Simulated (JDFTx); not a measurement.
**Wannier calculation, with input and output: Ta**

Ta (1 atom in the cell), computed with Kohn-Sham DFT of a periodic cell, PBE with D3(BJ), unnamed-code-NC-r2SCAN, no spin polarisation (JDFTx 1.7.0 (patched build)).

The structure derives from an entry of the Crystallography Open Database.

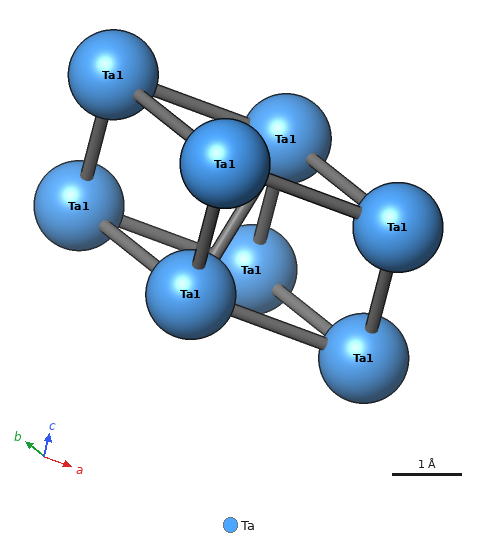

**Figure 1.** The structure as given in the input (ball-and-stick view of the cell of the calculation, seen at an oblique angle; atoms are numbered from 1 in the order of the input). Near neighbours in the crystal (not all of them lie inside the picture): Ta has 8 Ta at 2.82 to 2.88 Å.

### Input
```
lattice \
   -1.7138403400     1.6932035700     1.6862236500 \
    1.6638007000    -1.6823021200     1.6546854300 \
    1.6059510000     1.6038156500    -1.6244524300
latt-scale 1.889726124626 1.889726124626 1.889726124626
coords-type Lattice
ion Ta     0.0000000000     0.0000000000     0.0000000000 1

ion-species pseudo/Ta.upf
elec-cutoff 45
elec-ex-corr gga-PBE
van-der-waals D3BJ
kpoint-folding 6 6 6
elec-smearing Fermi 0.0036749322
elec-n-bands 23
forces-output-coords Cartesian

wannier-initial-state run.$VAR
wannier-dump-name wannier.$VAR
wannier localizationMeasure FiniteDifference addAtomicOrbitals yes ignorePtillGroup 12 projectionThresholds 0.2 0.8 saveWfnsRealSpace no
wannier-minimize nIterations 1000 energyDiffThreshold 1e-6
```

Command:
```bash
wannier -c 1 -i wannier.in -o wannier.out
```

### What the program printed
```
*************** JDFTx 1.7.0 (patched build) ***************

Input parsed successfully to the following command list (including defaults):
[... the input with its defaults ...]

---------- Setting up symmetries ----------

Non-trivial transmission matrix:
[   1   0   0  ]
[   1   1   0  ]
[   1   0   1  ]
with reduced lattice vectors:
[      3.147503      3.199691      3.186501  ]
[      3.091940     -3.179090      3.126902  ]
[      2.995810      3.030772     -3.069770  ]

Found 2 point-group symmetries of the bravais lattice
Found 2 space-group symmetries with basis
Applied RMS atom displacement 0 bohrs to make symmetries exact.

---------- Initializing the Grid ----------
R =
[     -3.23869      3.19969       3.1865  ]
[      3.14413     -3.17909       3.1269  ]
[      3.03481      3.03077     -3.06977  ]
unit cell volume = 121.44
G =
[   0.014598    1.00787    1.04178  ]
[    0.99035   0.014053    1.04232  ]
[   0.992201    1.01026  0.0122025  ]
Minimum fftbox size, Smin = [  36  36  36  ]
Chosen fftbox size, S = [  36  36  36  ]

---------- Exchange Correlation functional ----------
Initalized PBE GGA exchange.
Initalized PBE GGA correlation.

---------- Setting up pseudopotentials ----------
Width of ionic core gaussian charges (only for fluid interactions / plotting) set to 0

Reading pseudopotential file 'pseudo/Ta.upf':
  'Ta' pseudopotential, 'R2SCAN' functional
  the unnamed code make-channels, of the all-electron atom
  13 valence electrons, 4 orbitals, 8 projectors, 1001 radial grid points, with lMax = 3
    5S    l: 0   occupation:  2.0   eigenvalue: -2.749763
    6S    l: 0   occupation:  2.0   eigenvalue: -0.206145
    5P    l: 1   occupation:  6.0   eigenvalue: -1.492313
    5D    l: 2   occupation:  3.0   eigenvalue: -0.130491
  NOTE: ignored section 'PP_TAUMOD'
  NOTE: ignored section 'PP_TAUATOM'
  Core radius for overlap checks: 2.74 bohrs.

Initialized 1 species with 1 total atoms.

Folded 1 k-points by 6x6x6 to 216 k-points.

---------- Setting up k-points, bands, fillings ----------
Reduced to 112 k-points under symmetry.
Computing the number of bands and number of electrons
Reading initial fillings from 'run.fillings'.
nElectrons:  13.000000   nBands: 23   nStates: 112

----- Setting up reduced wavefunction bases (one per k-point) -----
average nbasis = 1750.940 , ideal nbasis = 1750.956

Initializing DFT-D3(BJ) calculator:
	Parameters set for gga-PBE functional
	s6:  1.000  s8:  0.787
	a1:  0.429  a2:  4.441
	Per-atom parameters loaded for:
	Ta:  sqrtQ[a0]:  7.706  Rcov[a0]:  2.476  CN: [ 0.00 1.95 2.90 ]

---------- Setting up ewald sum ----------
Optimum gaussian width for ewald sums = 1.945705 bohr.
Real space sum over 2197 unit cells with max indices [  6  6  6  ]
Reciprocal space sum over 2197 terms with max indices [  6  6  6  ]

Computing DFT-D3 correction:
# coordination-number Ta 12.376
# diagonal-C6 Ta 458.77
EvdW_6 =   -0.011616
EvdW_8 =   -0.012757

---------- Allocating electronic variables ----------
Reading eigenvalues from 'run.eigenvals'.
Initializing wave functions:  reading from 'run.wfns'

----- Initializing Supercell corresponding to k-point mesh -----
Lattice vector linear combinations in supercell:
[   6   0   0  ]
[   0   6   0  ]
[   0   0   6  ]
Supercell lattice vectors:
[  -19.4321  19.1981  19.119  ]
[  18.8648  -19.0745  18.7614  ]
[  18.2088  18.1846  -18.4186  ]

---------- Initializing Wannier Function solver ----------

Adding atomic orbitals as trial orbitals (ignoring semicore orbitals):
  Added 6 orbitals each for 1 Ta atoms.
  Ignored 1 semicore bands overall.
  Ignored 3 outer-p bands overall.

---------- Initializing supercell grid for Wannier functions ----------
Setting up finite difference formula on k-mesh ... found a 12 neighbour formula.
nbasis = 3079 for k = [   0.000   0.000   0.000  ]

Computing initial overlaps ... done.
WannierMinimize: Iter:   0  Omega:  4.596006789580997e+01  |grad|_K:  6.660e-01
WannierMinimize: Iter:   1  Omega:  4.558327442527249e+01  |grad|_K:  4.812e-01  alpha:  1.000e+00  linmin: -9.663e-01
WannierMinimize: Iter:   2  Omega:  4.512970159535848e+01  |grad|_K:  3.068e-01  alpha:  1.000e+00  linmin:  2.994e-01
WannierMinimize: Iter:   3  Omega:  4.508022741832620e+01  |grad|_K:  9.299e-02  alpha:  4.461e-01  linmin: -1.808e-04
WannierMinimize: Iter:   4  Omega:  4.507074362689499e+01  |grad|_K:  3.501e-02  alpha:  1.000e+00  linmin: -1.596e-01
WannierMinimize: Iter:   5  Omega:  4.506870424585908e+01  |grad|_K:  2.529e-02  alpha:  1.000e+00  linmin: -3.786e-01
WannierMinimize: Iter:   6  Omega:  4.506748314227180e+01  |grad|_K:  2.563e-02  alpha:  1.000e+00  linmin:  2.499e-02
WannierMinimize: Iter:   7  Omega:  4.506664948916196e+01  |grad|_K:  2.036e-02  alpha:  1.000e+00  linmin: -4.046e-01
WannierMinimize: Iter:   8  Omega:  4.506521527886246e+01  |grad|_K:  2.824e-02  alpha:  1.000e+00  linmin: -2.514e-01
WannierMinimize: Iter:   9  Omega:  4.506253207193417e+01  |grad|_K:  4.181e-02  alpha:  1.000e+00  linmin: -1.179e-01
[... 156 further cycles ...]
WannierMinimize: Iter: 166  Omega:  4.396750158460444e+01  |grad|_K:  1.899e-03  alpha:  1.000e+00  linmin: -1.552e-02
WannierMinimize: Iter: 167  Omega:  4.396749632640262e+01  |grad|_K:  1.723e-03  alpha:  1.000e+00  linmin: -2.066e-01
WannierMinimize: Iter: 168  Omega:  4.396748778221686e+01  |grad|_K:  1.953e-03  alpha:  1.000e+00  linmin: -1.052e-01
WannierMinimize: Iter: 169  Omega:  4.396748512804525e+01  |grad|_K:  4.673e-03  alpha:  1.000e+00  linmin:  5.898e-02
WannierMinimize: Iter: 170  Omega:  4.396747723728323e+01  |grad|_K:  1.409e-03  alpha:  1.000e+00  linmin: -3.525e-01
WannierMinimize: Iter: 171  Omega:  4.396747523411049e+01  |grad|_K:  8.720e-04  alpha:  1.000e+00  linmin: -2.689e-01
WannierMinimize: Iter: 172  Omega:  4.396747357774048e+01  |grad|_K:  8.115e-04  alpha:  1.000e+00  linmin: -1.115e-01
WannierMinimize: Iter: 173  Omega:  4.396747245386581e+01  |grad|_K:  1.197e-03  alpha:  1.000e+00  linmin:  9.714e-03
WannierMinimize: Iter: 174  Omega:  4.396747167322211e+01  |grad|_K:  5.478e-04  alpha:  1.000e+00  linmin:  4.171e-02
WannierMinimize: Iter: 175  Omega:  4.396747138149023e+01  |grad|_K:  3.632e-04  alpha:  1.000e+00  linmin: -3.566e-01
WannierMinimize: Converged (|Delta Omega|<1.000000e-06 for 2 iters).

Optimum spread:
	Omega:  4.396747138149023e+01
	OmegaI: 3.898362337413423e+01

Centers in lattice coords:
	[ 1.05285e-05 -1.75236e-07 -6.44893e-07 ] spread: 7.77711 bohr^2
	[ -9.69416e-07 2.18169e-07 -1.50226e-05 ] spread: 7.80537 bohr^2
	[ 4.64744e-06 3.74754e-06 4.18493e-06 ] spread: 7.68263 bohr^2
	[ 1.06497e-06 1.48414e-06 2.50825e-07 ] spread: 6.52368 bohr^2
	[ -6.80772e-07 -1.01436e-05 -8.28654e-07 ] spread: 7.78022 bohr^2
	[ 2.12927e-07 3.45836e-07 6.8641e-07 ] spread: 6.39846 bohr^2
Dumping 'wannier.mlwfH' ... done. Relative discarded imaginary part: 3.724893e-04
Done!
```

### Results in brief

```tsv
quantity	value
outcome	converged
space group (tolerance 0.01 Å)	P-1 (2)
hardware	1 thread of Arm Neoverse V1, 24 GiB of memory available, shared host
wall time	6 s
peak memory	0.12 GiB
```

### Remarks

Points of doubt noted for this run: coarse mesh; may be a local minimum. Spin–orbit coupling is left out, which matters for Ta.
